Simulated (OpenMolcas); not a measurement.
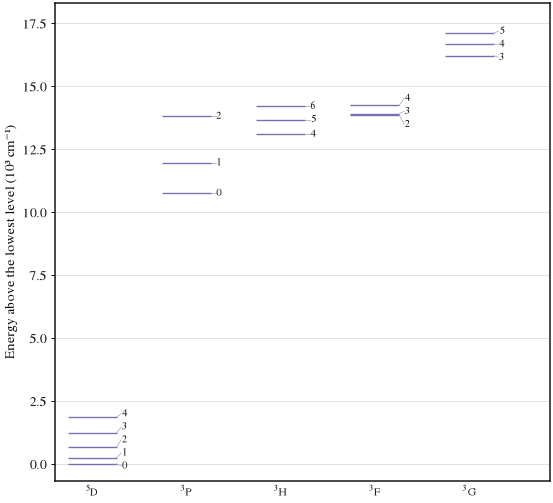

*Level diagram of Mo III (Mo²⁺).*

The lowest level is 4d⁴ ⁵D₀. The first excited level, 4d⁴ ⁵D₁, lies at 246 cm⁻¹. The ground term spreads over 1,860 cm⁻¹ in the order J = 0, 1, 2, 3, 4, a normal multiplet. All levels drawn have even parity, so no electric dipole line joins them. The leading LS term holds 93 % of a level on average, 98 % of the ground level. Spin-orbit coupling puts the ground level 1,310 cm⁻¹ below the lowest spin-free term.

```
Configuration  Level  E (cm⁻¹)  Landé g
          4d⁴    ⁵D₀         0        –
          4d⁴    ⁵D₁       246    1.501
          4d⁴    ⁵D₂       675    1.500
          4d⁴    ⁵D₃     1,226    1.499
          4d⁴    ⁵D₄     1,861    1.498
          4d⁴    ³P₀    10,750        –
          4d⁴    ³P₁    11,960    1.495
          4d⁴    ³H₄    13,090    0.865
          4d⁴    ³H₅    13,680    1.044
          4d⁴    ³P₂    13,810    1.451
          4d⁴    ³F₂    13,840    0.715
          4d⁴    ³F₃    13,910    1.040
          4d⁴    ³H₆    14,200    1.165
          4d⁴    ³F₄    14,250    1.175
          4d⁴    ³G₃    16,210    0.796
          4d⁴    ³G₄    16,680    1.060
          4d⁴    ³G₅    17,110    1.190
```

# Mo²⁺: multiconfigurational calculation

System: Mo²⁺.
Method: state-averaged SS-CASPT2, IPEA shift 0, imaginary shift 0.1 hartree, closed shells 4s 4p correlated, active space 4 electrons in the shell 4d, basis ANO-RCC-VTZP, DKH2 scalar Hamiltonian, spin-orbit coupling by RASSI with atomic mean-field integrals (OpenMolcas).

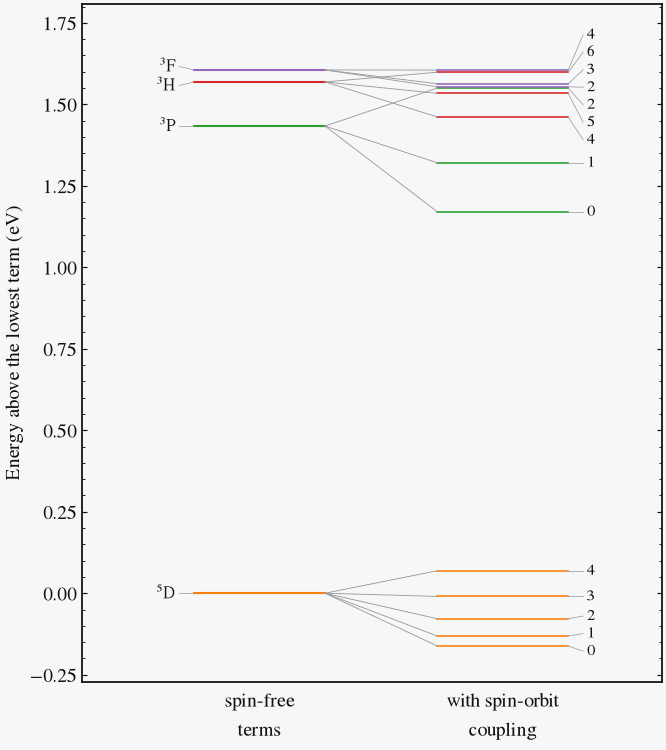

*Terms of Mo²⁺ without and with spin-orbit coupling; numbers at the right are J.*

⁵D (at 0) splits over 0.231 eV into J = 0, 1, 2, 3, 4 from the bottom up (normal); ³P (at 1.43 eV) splits over 0.379 eV into J = 0, 1, 2 from the bottom up (normal); ³H (at 1.57 eV) splits over 0.137 eV into J = 4, 5, 6 from the bottom up (normal); ³F (at 1.61 eV) splits over 0.0512 eV into J = 2, 3, 4 from the bottom up (normal). The ground level lies 0.162 eV below the lowest term.

These pictures come from the run below.

**The input**
```
&GATEWAY
Coord
1

Mo 0.0 0.0 0.0
Basis=ANO-RCC-VTZP
Group=XYZ
NoMove
AngMom=0.0 0.0 0.0
AMFI
&SEWARD
&RASSCF
FileOrb=start.orb
Symmetry=1
Spin=5
nActEl=4 0 0
Inactive=9 9
Ras2=5 0
CIRoot=5 5 1
SDav=5
CIMx=300
Iter=120 100
PrWF=0.3
OrbListing=Nothing
MaxOrb=0
Atom
>>> COPY $Project.JobIph JOB001
&RASSCF
FileOrb=start.orb
Symmetry=1
Spin=3
nActEl=4 0 0
Inactive=9 9
Ras2=5 0
CIRoot=45 45 1
SDav=45
CIMx=300
Iter=120 100
PrWF=0.3
OrbListing=Nothing
MaxOrb=0
Atom
>>> COPY $Project.JobIph JOB002
&RASSCF
FileOrb=start.orb
Symmetry=1
Spin=1
nActEl=4 0 0
Inactive=9 9
Ras2=5 0
CIRoot=50 50 1
SDav=50
CIMx=300
Iter=120 100
PrWF=0.3
OrbListing=Nothing
MaxOrb=0
Atom
>>> COPY $Project.JobIph JOB003
&RASSI
NrOfJobIphs=3 5 45 50
1 2 3 4 5
1 2 3 4 5 6 7 8 9 10 11 12 13 14 15 16 17 18 19 20 21 22 23 24 25 26 27
28 29 30 31 32 33 34 35 36 37 38 39 40 41 42 43 44 45
1 2 3 4 5 6 7 8 9 10 11 12 13 14 15 16 17 18 19 20 21 22 23 24 25 26 27
28 29 30 31 32 33 34 35 36 37 38 39 40 41 42 43 44 45 46 47 48 49 50
IphNames
JOB001
JOB002
JOB003
EJob
SpinOrbit
DIPRint=1.0
SOCoupling=1000.0
Subsets=2
MEES
Property=10
'ANGMOM' 1 'ANGMOM' 2 'ANGMOM' 3 'MLTPL  1' 1 'MLTPL  1' 2 'MLTPL  1' 3
'AMFI' 1 'AMFI' 2 'AMFI' 3 'MLTPL  2' 6
SOProperty=3
'ANGMOM' 1 'ANGMOM' 2 'ANGMOM' 3
>>> COPY JOB001 $Project.JobIph
&CASPT2
Multistate=5 1 2 3 4 5
Frozen=8 6
IPEA=0.0
Imaginary=0.1
MaxIter=60
WThr=0.0 0.3 0.05
PrWF=0.5
NoMix
>>> COPY JOB002 $Project.JobIph
&CASPT2
Multistate=45 1 2 3 4 5 6 7 8 9 10 11 12 13 14 15 16 17 18 19 20 21 22
23 24 25 26 27 28 29 30 31 32 33 34 35 36 37 38 39 40 41 42 43 44 45
Frozen=8 6
IPEA=0.0
Imaginary=0.1
MaxIter=60
WThr=0.0 0.3 0.05
PrWF=0.5
NoMix
>>> COPY JOB003 $Project.JobIph
&CASPT2
Multistate=50 1 2 3 4 5 6 7 8 9 10 11 12 13 14 15 16 17 18 19 20 21 22
23 24 25 26 27 28 29 30 31 32 33 34 35 36 37 38 39 40 41 42 43 44 45 46
47 48 49 50
Frozen=8 6
IPEA=0.0
Imaginary=0.1
MaxIter=60
WThr=0.0 0.3 0.05
PrWF=0.5
NoMix
```

The file start.orb holds starting orbitals from an earlier step. A driver script formed the levels outside the program, from RASSI's spin-orbit matrix and the CASPT2 energies (for multi-state variants, the effective Hamiltonian), averaged over the components of each term or state. The log and the time are those of the CASPT2 step.

Launched with:
```bash
OMP_NUM_THREADS=1 MOLCAS_MEM=1689 MOLCAS_PROJECT=a pymolcas a.inp > a.log  # once for each step of the input, in one work folder
```

**The program's output (extracts)**
```
--- CASPT2 ---
Orbital specifications:
      -----------------------

      Symmetry species                           1   2
                                                ag  au
      Frozen orbitals                            8   6
      Inactive orbitals                          1   3
      Active orbitals                            5   0
      Secondary orbitals                        22  23
      Deleted orbitals                           0   0
      Number of basis functions                 36  32
Type of calculation                        MS-CASPT2
      Fock operator                              state-specific
      IPEA shift                                 0.00
      Real shift                                 0.00
      Imaginary shift                            0.10
      The input orbitals will be transformed to quasi-canonical
Reference energy:       -4044.9122767647
      E2 (Non-variational):      -0.3411360667
      Shift correction:          -0.0002003764
      E2 (Variational):          -0.3413364430
      Total energy:           -4045.2536132077
      Residual norm:              0.0000007000
      Reference weight:           0.93232
      Contributions to the CASPT2 correlation energy
      Active & Virtual Only:         -0.0418290778
      One Inactive Excited:          -0.1637830387
      Two Inactive Excited:          -0.1355239501
Reference energy:       -4044.9122767647
      E2 (Non-variational):      -0.3411361612
      Shift correction:          -0.0002003753
      E2 (Variational):          -0.3413365365
      Total energy:           -4045.2536133011
      Residual norm:              0.0000007360
      Reference weight:           0.93232
      Contributions to the CASPT2 correlation energy
      Active & Virtual Only:         -0.0418290944
      One Inactive Excited:          -0.1637831944
      Two Inactive Excited:          -0.1355238723
::    CASPT2 Root  1     Total energy:  -4045.25361321
::    CASPT2 Root  2     Total energy:  -4045.25361330
::    CASPT2 Root  3     Total energy:  -4045.25361434
::    CASPT2 Root  4     Total energy:  -4045.25361463
::    CASPT2 Root  5     Total energy:  -4045.25361427
::    MS-CASPT2 Root  1     Total energy:  -4045.25361724
::    MS-CASPT2 Root  2     Total energy:  -4045.25361522
::    MS-CASPT2 Root  3     Total energy:  -4045.25361465
::    MS-CASPT2 Root  4     Total energy:  -4045.25361191
::    MS-CASPT2 Root  5     Total energy:  -4045.25361072
--- CASPT2 ---
Orbital specifications:
      -----------------------

      Symmetry species                           1   2
                                                ag  au
      Frozen orbitals                            8   6
      Inactive orbitals                          1   3
      Active orbitals                            5   0
      Secondary orbitals                        22  23
      Deleted orbitals                           0   0
      Number of basis functions                 36  32
Type of calculation                        MS-CASPT2
      Fock operator                              state-specific
      IPEA shift                                 0.00
      Real shift                                 0.00
      Imaginary shift                            0.10
      The input orbitals will be transformed to quasi-canonical
Reference energy:       -4044.8424823257
      E2 (Non-variational):      -0.3531209767
      Shift correction:          -0.0002980873
      E2 (Variational):          -0.3534190640
      Total energy:           -4045.1959013897
      Residual norm:              0.0000002579
      Reference weight:           0.92606
      Contributions to the CASPT2 correlation energy
      Active & Virtual Only:         -0.0474126365
      One Inactive Excited:          -0.1722295790
      Two Inactive Excited:          -0.1334787612
Reference energy:       -4044.8424823257
      E2 (Non-variational):      -0.3530567418
      Shift correction:          -0.0002947650
      E2 (Variational):          -0.3533515068
      Total energy:           -4045.1958338326
      Residual norm:              0.0000002844
      Reference weight:           0.92611
      Contributions to the CASPT2 correlation energy
      Active & Virtual Only:         -0.0473850861
      One Inactive Excited:          -0.1722094548
      Two Inactive Excited:          -0.1334622009
::    CASPT2 Root  1     Total energy:  -4045.19590139
::    CASPT2 Root  2     Total energy:  -4045.19583383
::    CASPT2 Root  3     Total energy:  -4045.19604343
::    CASPT2 Root  4     Total energy:  -4045.19598485
::    CASPT2 Root  5     Total energy:  -4045.19597069
::    CASPT2 Root  6     Total energy:  -4045.19599230
::    CASPT2 Root  7     Total energy:  -4045.19596224
::    CASPT2 Root  8     Total energy:  -4045.19597207
::    CASPT2 Root  9     Total energy:  -4045.19600272
::    CASPT2 Root 10     Total energy:  -4045.19597395
::    CASPT2 Root 11     Total energy:  -4045.19595844
::    CASPT2 Root 12     Total energy:  -4045.20093916
::    CASPT2 Root 13     Total energy:  -4045.20093916
::    CASPT2 Root 14     Total energy:  -4045.20093916
::    CASPT2 Root 15     Total energy:  -4045.19470953
::    CASPT2 Root 16     Total energy:  -4045.19442930
::    CASPT2 Root 17     Total energy:  -4045.19464813
::    CASPT2 Root 18     Total energy:  -4045.19465707
::    CASPT2 Root 19     Total energy:  -4045.19457818
::    CASPT2 Root 20     Total energy:  -4045.19455026
::    CASPT2 Root 21     Total energy:  -4045.19468481
::    CASPT2 Root 22     Total energy:  -4045.18414959
::    CASPT2 Root 23     Total energy:  -4045.18442534
::    CASPT2 Root 24     Total energy:  -4045.18506577
::    CASPT2 Root 25     Total energy:  -4045.18422662
::    CASPT2 Root 26     Total energy:  -4045.18477523
::    CASPT2 Root 27     Total energy:  -4045.18415588
::    CASPT2 Root 28     Total energy:  -4045.18480490
::    CASPT2 Root 29     Total energy:  -4045.18421719
::    CASPT2 Root 30     Total energy:  -4045.18454219
--- CASPT2 ---
Orbital specifications:
      -----------------------

      Symmetry species                           1   2
                                                ag  au
      Frozen orbitals                            8   6
      Inactive orbitals                          1   3
      Active orbitals                            5   0
      Secondary orbitals                        22  23
      Deleted orbitals                           0   0
      Number of basis functions                 36  32
Type of calculation                        MS-CASPT2
      Fock operator                              state-specific
      IPEA shift                                 0.00
      Real shift                                 0.00
      Imaginary shift                            0.10
      The input orbitals will be transformed to quasi-canonical
Reference energy:       -4044.8077972655
      E2 (Non-variational):      -0.3557555302
      Shift correction:          -0.0002413856
      E2 (Variational):          -0.3559969159
      Total energy:           -4045.1637941814
      Residual norm:              0.0000002291
      Reference weight:           0.92658
      Contributions to the CASPT2 correlation energy
      Active & Virtual Only:         -0.0482748793
      One Inactive Excited:          -0.1755411483
      Two Inactive Excited:          -0.1319395027
Reference energy:       -4044.8077972655
      E2 (Non-variational):      -0.3560387856
      Shift correction:          -0.0002431056
      E2 (Variational):          -0.3562818912
      Total energy:           -4045.1640791567
      Residual norm:              0.0000002666
      Reference weight:           0.92640
      Contributions to the CASPT2 correlation energy
      Active & Virtual Only:         -0.0483856463
      One Inactive Excited:          -0.1756606416
      Two Inactive Excited:          -0.1319924977
::    CASPT2 Root  1     Total energy:  -4045.16379418
::    CASPT2 Root  2     Total energy:  -4045.16407916
::    CASPT2 Root  3     Total energy:  -4045.16356472
::    CASPT2 Root  4     Total energy:  -4045.16288381
::    CASPT2 Root  5     Total energy:  -4045.16377529
::    CASPT2 Root  6     Total energy:  -4045.16481371
::    CASPT2 Root  7     Total energy:  -4045.16332928
::    CASPT2 Root  8     Total energy:  -4045.16436380
::    CASPT2 Root  9     Total energy:  -4045.16398330
::    CASPT2 Root 10     Total energy:  -4045.16368998
::    CASPT2 Root 11     Total energy:  -4045.16462083
::    CASPT2 Root 12     Total energy:  -4045.16417163
::    CASPT2 Root 13     Total energy:  -4045.16473123
::    CASPT2 Root 14     Total energy:  -4045.16249834
::    CASPT2 Root 15     Total energy:  -4045.16281999
::    CASPT2 Root 16     Total energy:  -4045.16279987
::    CASPT2 Root 17     Total energy:  -4045.16306273
::    CASPT2 Root 18     Total energy:  -4045.16271806
::    CASPT2 Root 19     Total energy:  -4045.16226973
::    CASPT2 Root 20     Total energy:  -4045.16217228
::    CASPT2 Root 21     Total energy:  -4045.16253347
::    CASPT2 Root 22     Total energy:  -4045.16224051
::    CASPT2 Root 23     Total energy:  -4045.15514008
::    CASPT2 Root 24     Total energy:  -4045.15051035
::    CASPT2 Root 25     Total energy:  -4045.15044762
::    CASPT2 Root 26     Total energy:  -4045.15047942
::    CASPT2 Root 27     Total energy:  -4045.15063248
::    CASPT2 Root 28     Total energy:  -4045.15057112
::    CASPT2 Root 29     Total energy:  -4045.13199285
::    CASPT2 Root 30     Total energy:  -4045.13241658
```

**Summary**

- outcome: converged; degenerate states are split by up to 424 cm⁻¹
- lowest level: 4d⁴ ⁵D₀
- first excited level: 4d⁴ ⁵D₁, 246 cm⁻¹ (measured: 242)
- energy of the lowest spin-free term: −4045.25361 hartree
- energy of the lowest spin-orbit level: −4045.25956 hartree
- CASPT2 correlation energy: −0.3413 hartree
- largest spread among components of a term: 423.6 cm⁻¹
- lowest reference weight: 0.899
- hardware: 1 thread of Arm Neoverse V1, 24 GiB of memory available, shared host
- wall time: 23 s

**Remarks**

The components of ¹I, which symmetry makes degenerate, are split by 424 cm⁻¹ in CASPT2, and those of 7 more by over 50 cm⁻¹. This is an artefact; the levels of such states rest on averages and are uncertain by about as much. The run is of multi-state type; this report uses its single-state energies. To bear in mind: only configurations of the active space are included.
